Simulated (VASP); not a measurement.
# Al2Cu with r2SCAN: from relaxation to properties, part 3 of 3

Aim: relax Al2Cu, then compute properties on the relaxed cell. The start is a computed cell from the Materials Project.

VASP 6.6.1; r2SCAN; plane waves and PAW (Al, Cu).

Still holding for the runs below: This run has no spin polarisation. Its electron count is odd, so without a moment it is a metal by construction.

So far. Step 4 (Band structure (r2SCAN)): Of the bands kept, 3 cross the Fermi level on this path. Step 5 (Total and projected DOS (r2SCAN)): The finer mesh and the other smearing move the Fermi level by +0.01 eV from the 7×7×7 run, a small shift, which tests the Fermi level alone.

### Step 6. Vibrations at Γ (r2SCAN)

Zone-centre modes test whether the atoms sit at a minimum within this cell. IBRION = 6 takes the force constants from differences of forces between displaced cells, so the forces must be tight.

File INCAR:

```
SYSTEM = Al2Cu
PREC = Accurate
ENCUT = 400
EDIFF = 1E-08
NELM = 100
ISMEAR = 1
SIGMA = 0.2
LREAL = .FALSE.
ALGO = Normal
METAGGA = R2SCAN
LASPH = .TRUE.
NBANDS = 14
LORBIT = 11
LWAVE = .FALSE.
LCHARG = .FALSE.
KPAR = 2
IBRION = 6
NFREE = 2
POTIM = 0.015
ISIF = 2
NSW = 1
```

File POSCAR:

```
Al2Cu
1.0
    0.0000000000      2.8626087500      2.8626087500
    2.8626087500      0.0000000000      2.8626087500
    2.8626087500      2.8626087500      0.0000000000
Al Cu
2 1
Direct
    0.2500000000      0.2500000000      0.2500000000
    0.7500000000      0.7500000000      0.7500000000
    0.5000000000      0.5000000000      0.5000000000
```

File KPOINTS:

```
Automatic mesh
0
Gamma
12 12 12
0 0 0
```

Potentials, in the order of the species: Al and Cu (PBE family, release 64).

Run with:

```sh
mpirun -np 2 vasp_std
```

Log:

```text
[... set-up lines as in an earlier step ...]
 entering main loop
       N       E                     dE             d eps       ncg     rms          rms(c)
DAV:   1     0.476019033221E+02    0.47602E+02   -0.61017E+03  2024   0.110E+03
DAV:   2    -0.265750303293E+02   -0.74177E+02   -0.66347E+02  2082   0.207E+02
DAV:   3    -0.289706181189E+02   -0.23956E+01   -0.23294E+01  2660   0.472E+01
DAV:   4    -0.290193297399E+02   -0.48712E-01   -0.48689E-01  2406   0.565E+00
DAV:   5    -0.290217668762E+02   -0.24371E-02   -0.24370E-02  3110   0.143E+00    0.143E+01
DAV:   6    -0.284151098316E+02    0.60666E+00   -0.42174E+01  2376   0.227E+02    0.114E+01
DAV:   7    -0.249772134859E+02    0.34379E+01   -0.91045E+00  2562   0.866E+01    0.220E+00
DAV:   8    -0.249760299304E+02    0.11836E-02   -0.13684E+00  2948   0.349E+01    0.238E+00
DAV:   9    -0.249147213675E+02    0.61309E-01   -0.20503E-01  2772   0.147E+01    0.692E-01
DAV:  10    -0.249194348888E+02   -0.47135E-02   -0.92451E-03  3218   0.207E+00    0.623E-01
DAV:  11    -0.249141870475E+02    0.52478E-02   -0.79872E-03  2702   0.325E+00    0.232E-01
DAV:  12    -0.249136968310E+02    0.49022E-03   -0.21996E-03  3132   0.135E+00    0.247E-02
DAV:  13    -0.249137051988E+02   -0.83678E-05   -0.10176E-04  3118   0.134E-01    0.201E-02
DAV:  14    -0.249137021243E+02    0.30745E-05   -0.40067E-06  2670   0.601E-02    0.124E-03
DAV:  15    -0.249137025282E+02   -0.40391E-06   -0.21750E-07  3230   0.122E-02    0.186E-03
DAV:  16    -0.249137021810E+02    0.34719E-06   -0.37120E-08  2304   0.633E-03    0.127E-03
DAV:  17    -0.249137018970E+02    0.28406E-06   -0.43998E-09  1536   0.159E-03    0.368E-04
DAV:  18    -0.249137018423E+02    0.54690E-07   -0.23857E-09  1380   0.105E-03    0.204E-04
DAV:  19    -0.249137018281E+02    0.14164E-07   -0.19299E-09  1326   0.771E-04    0.351E-05
DAV:  20    -0.249137018345E+02   -0.64331E-08   -0.89147E-10  1308   0.693E-04
   1 F= -.24913702E+02 E0= -.24913376E+02  d E =-.978774E-03
 Found     2 degrees of freedom:
 Finite differences POTIM= 0.01500 DOF=   2
 bond charge predicted
       N       E                     dE             d eps       ncg     rms          rms(c)
DAV:   1    -0.249129557671E+02    0.74606E-03   -0.24919E-02  7924   0.108E+00    0.442E-02
DAV:   2    -0.249130190270E+02   -0.63260E-04   -0.69301E-04 11138   0.231E-01    0.263E-02
DAV:   3    -0.249130176028E+02    0.14242E-05   -0.54078E-05  9364   0.609E-02    0.129E-02
DAV:   4    -0.249130199518E+02   -0.23490E-05   -0.40691E-06 10820   0.172E-02    0.584E-03
DAV:   5    -0.249130205084E+02   -0.55656E-06   -0.74368E-07  9804   0.130E-02    0.112E-03
DAV:   6    -0.249130205359E+02   -0.27588E-07   -0.80815E-08 10546   0.931E-03    0.675E-04
DAV:   7    -0.249130205529E+02   -0.16982E-07   -0.33606E-09  5792   0.103E-03    0.379E-04
DAV:   8    -0.249130205851E+02   -0.32184E-07   -0.26177E-09  5480   0.753E-04    0.489E-05
DAV:   9    -0.249130205830E+02    0.20586E-08   -0.65741E-10  4922   0.624E-04
   2 F= -.24913021E+02 E0= -.24912698E+02  d E =-.968884E-03
[...]
3 F= -.24913018E+02 E0= -.24912695E+02  d E =-.968896E-03
[...]
4 F= -.24912841E+02 E0= -.24912513E+02  d E =-.981603E-03
 Finite differences progress:
  Degree of freedom:   2/  2
  Displacement:        1/  2
  Total:               3/  4
 bond charge predicted
       N       E                     dE             d eps       ncg     rms          rms(c)
DAV:   1    -0.249054658858E+02    0.73747E-02   -0.38823E+00  4588   0.145E+01    0.242E-01
DAV:   2    -0.249137179901E+02   -0.82521E-02   -0.36390E-02  6854   0.217E+00    0.189E-01
DAV:   3    -0.249132054275E+02    0.51256E-03   -0.11623E-03  6298   0.108E+00    0.127E-01
DAV:   4    -0.249128418473E+02    0.36358E-03   -0.84843E-04  7222   0.439E-01    0.190E-02
DAV:   5    -0.249128451534E+02   -0.33062E-05   -0.20870E-05  7348   0.655E-02    0.165E-02
DAV:   6    -0.249128406963E+02    0.44571E-05   -0.19862E-05  7000   0.637E-02    0.274E-03
DAV:   7    -0.249128406851E+02    0.11208E-07   -0.65061E-07  5428   0.625E-03    0.185E-03
DAV:   8    -0.249128405861E+02    0.99011E-07   -0.33211E-07  7332   0.890E-03    0.344E-04
DAV:   9    -0.249128405644E+02    0.21712E-07   -0.16047E-08  4352   0.975E-04    0.134E-04
DAV:  10    -0.249128405693E+02   -0.49081E-08   -0.68183E-10  3038   0.353E-04
   5 F= -.24912841E+02 E0= -.24912513E+02  d E =-.981607E-03
 Finite differences progress:
  Degree of freedom:   2/  2
  Displacement:        2/  2
  Total:               4/  4
```

The job ended after 5.3 min (2 MPI ranks of Intel Xeon 6975P-C (Granite Rapids), shared host; peak memory 0.63 GiB).

OUTCAR, selected parts (step 6):

```text
   k-points           NKPTS =     72   k-points in BZ     NKDIM =     72   number of bands    NBANDS=     14

   NELECT =      17.0000    total number of electrons

 E-fermi :   7.0696

 k-point     1 :       0.0000    0.0000    0.0000
  band No.  band energies     occupation
    ...
      2       2.3240      2.00000
      3       2.3242      2.00000
      4       2.3243      2.00000
      5       2.8946      2.00000
      6       2.8949      2.00000
      7      10.1231     -0.00000
      8      10.1232     -0.00000
      9      10.1335     -0.00000
     10      10.2381     -0.00000
     11      10.2486     -0.00000
    ...

  Total        0.0514360      0.0518665      0.0518665      0.0000000      0.0000000     -0.0000000
  in kB        1.7565551      1.7712571      1.7712571      0.0000000      0.0000000     -0.0000000
  external PRESSURE =       1.7663564 kB  Pullay stress =       0.0000000 kB

 POSITION                                       TOTAL-FORCE (eV/Angst)
 -----------------------------------------------------------------------------------
      1.43130      1.43130      1.43130        -0.057833      0.000000      0.000000
      4.29391      4.29391      4.29391        -0.057833      0.000000      0.000000
      2.84761      2.86261      2.86261         0.115667      0.000000      0.000000
 -----------------------------------------------------------------------------------
    total drift:                               -0.005439      0.000000      0.000001

  FREE ENERGIE OF THE ION-ELECTRON SYSTEM (eV)
  ---------------------------------------------------
  free  energy   TOTEN  =       -24.9128405693 eV

  energy  without entropy=      -24.9118589624  energy(sigma->0) =      -24.91251337

 Eigenvectors and eigenvalues of the dynamical matrix
 ----------------------------------------------------

   1 f  =    8.612830 THz    54.116008 2PiTHz  287.293089 cm-1    35.619787 meV
             X         Y         Z           dx          dy          dz
      1.431304  1.431304  1.431304     0.706651   -0.025394    0.000000
      4.293913  4.293913  4.293913    -0.706651    0.025394   -0.000000
      2.862609  2.862609  2.862609     0.000000    0.000000    0.000000

   2 f  =    8.612830 THz    54.116008 2PiTHz  287.293089 cm-1    35.619787 meV
             X         Y         Z           dx          dy          dz
      1.431304  1.431304  1.431304    -0.000000    0.000000    0.707107
      4.293913  4.293913  4.293913    -0.000000    0.000000   -0.707107
      2.862609  2.862609  2.862609     0.000000   -0.000000    0.000000

   3 f  =    8.612830 THz    54.116008 2PiTHz  287.293089 cm-1    35.619787 meV
             X         Y         Z           dx          dy          dz
      1.431304  1.431304  1.431304    -0.025394   -0.706651    0.000000
      4.293913  4.293913  4.293913     0.025394    0.706651   -0.000000
      2.862609  2.862609  2.862609    -0.000000   -0.000000    0.000000

   4 f  =    8.080750 THz    50.772847 2PiTHz  269.544790 cm-1    33.419280 meV
             X         Y         Z           dx          dy          dz
      1.431304  1.431304  1.431304    -0.500522   -0.149320   -0.000000
      4.293913  4.293913  4.293913    -0.500522   -0.149320    0.000000
      2.862609  2.862609  2.862609     0.645933    0.192700   -0.000000

   5 f  =    8.080750 THz    50.772847 2PiTHz  269.544790 cm-1    33.419280 meV
             X         Y         Z           dx          dy          dz
      1.431304  1.431304  1.431304     0.112894   -0.378423    0.341861
      4.293913  4.293913  4.293913     0.112894   -0.378423    0.341861
      2.862609  2.862609  2.862609    -0.145692    0.488363   -0.441178

   6 f  =    8.080750 THz    50.772847 2PiTHz  269.544790 cm-1    33.419280 meV
             X         Y         Z           dx          dy          dz
      1.431304  1.431304  1.431304     0.097730   -0.327594   -0.394904
      4.293913  4.293913  4.293913     0.097730   -0.327594   -0.394904
      2.862609  2.862609  2.862609    -0.126123    0.422766    0.509632

   7 f/i=    0.039392 THz     0.247510 2PiTHz    1.313992 cm-1     0.162914 meV
             X         Y         Z           dx          dy          dz
      1.431304  1.431304  1.431304     0.271458   -0.333651   -0.205351
      4.293913  4.293913  4.293913     0.271458   -0.333651   -0.205351
      2.862609  2.862609  2.862609     0.420696   -0.517080   -0.318245

   8 f/i=    0.039392 THz     0.247510 2PiTHz    1.313992 cm-1     0.162914 meV
             X         Y         Z           dx          dy          dz
      1.431304  1.431304  1.431304     0.314276    0.036278    0.356505
      4.293913  4.293913  4.293913     0.314276    0.036278    0.356505
      2.862609  2.862609  2.862609     0.487053    0.056222    0.552499

   9 f/i=    0.039392 THz     0.247510 2PiTHz    1.313992 cm-1     0.162914 meV
             X         Y         Z           dx          dy          dz
      1.431304  1.431304  1.431304     0.233929    0.338441   -0.240659
      4.293913  4.293913  4.293913     0.233929    0.338441   -0.240659
      2.862609  2.862609  2.862609     0.362534    0.524503   -0.372964

 ELASTIC MODULI CONTR FROM IONIC RELAXATION (kBar)
 Direction    XX          YY          ZZ          XY          YZ          ZX
 --------------------------------------------------------------------------------
 XX          -0.0000      0.0000     -0.0000      0.0000     -0.0000      0.0000
 YY           0.0000     -0.0000     -0.0000      0.0000     -0.0000     -0.0000
 ZZ          -0.0000     -0.0000     -0.0000     -0.0000     -0.0000      0.0000
 XY           0.0000      0.0000     -0.0000   -200.6059      0.0000      0.0000
 YZ          -0.0000     -0.0000     -0.0000      0.0000   -200.6059      0.0000
 ZX           0.0000     -0.0000      0.0000      0.0000      0.0000   -200.6059
 --------------------------------------------------------------------------------

[... 6 parts as in an earlier step ...]

[... 10 further parts left out ...]
```

The last energy, forces, stress and levels in OUTCAR belong to the last displaced cell, not to the cell of POSCAR.

Numbers from this step:

```
bands                     : 14
irreducible k-points      : 72
pressure of the cell      : 0.1622 GPa
largest force of the cell : 0 eV/Å
```

Modes at Γ, with each element's share of the kinetic energy:

```
mode  frequency (cm⁻¹)  symmetry  Al %  Cu %
   1              -1.3  acoustic    45    55
   2              -1.3  acoustic    45    55
   3              -1.3  acoustic    45    55
   4             269.5       T1u    55    45
   5             269.5       T1u    55    45
   6             269.5       T1u    55    45
   7             287.3       T2g   100     0
   8             287.3       T2g   100     0
   9             287.3       T2g   100     0
```

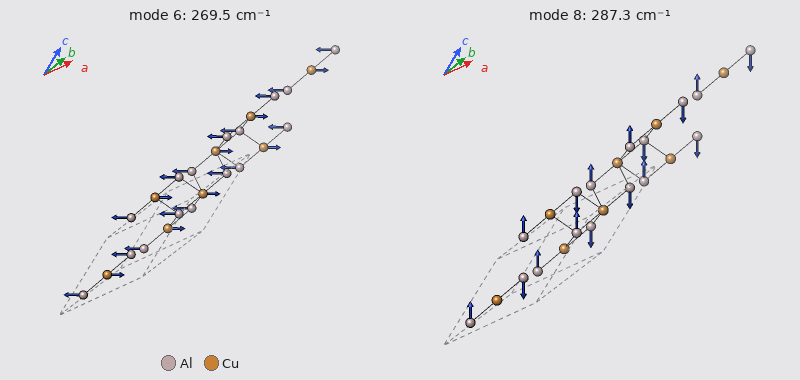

Displacement patterns of modes 6 and 8 at Γ; arrows are exaggerated. 1×2×2 conventional cells are drawn.

The three acoustic modes lie within 1.3 cm⁻¹ of zero, and all others are real. By the characters of their eigenvectors the optical modes sort into (cm⁻¹) Raman active: T2g 287; infrared active: T1u 270. With a centre of inversion no mode is active in both.

### Step 7. Outcome

| Item | Value |
| --- | --- |
| relaxed volume | 15.64 Å³/atom |
| relaxed conventional cell a, b, c | 5.725, 5.725, 5.725 Å |
| space group after relaxing, within 0.02 Å (lengths above averaged to it) | Fm-3m (No. 225) |
| band gap | none, a metal |
| DOS at the Fermi level | 0.857 states/eV/cell |
| highest zone-centre mode | 287 cm⁻¹ |

What this shows: With r2SCAN, Al2Cu relaxes to 15.64 Å³/atom in space group Fm-3m and comes out as a metal. Band structure (r2SCAN): Of the bands kept, 3 cross the Fermi level on this path. Vibrations at Γ (r2SCAN): The highest mode in this list at Γ, 287.3 cm⁻¹, is mostly motion of Al (100 % of the kinetic energy). With an odd electron count and no spin the cell is a metal by construction. Modes at Γ alone can't show that the crystal is stable at other wave vectors. No search among competing phases was made, and a listed structure need not be the one stable at ambient conditions. All values are for a static lattice at zero temperature.

[Lines on the potential files, build, host, timing and source positions are cut from VASP's logs without a mark.]

[Logs are printed without paths, hosts, clocks, repeated set-up lines and the standing remarks that a program may print on its own settings, such as how far it seeks lower states.]

[Hosts, paths, dates, database ids (printed as entryN), source tags and the programs' standing remarks are cut or masked in the printed files.]

[A measured line is paired with the nearest computed mode of its activity, which favours agreement.]

[In band tables of VASP the shares of atoms and orbitals are scaled to a sum of 1 inside the atoms' spheres.]
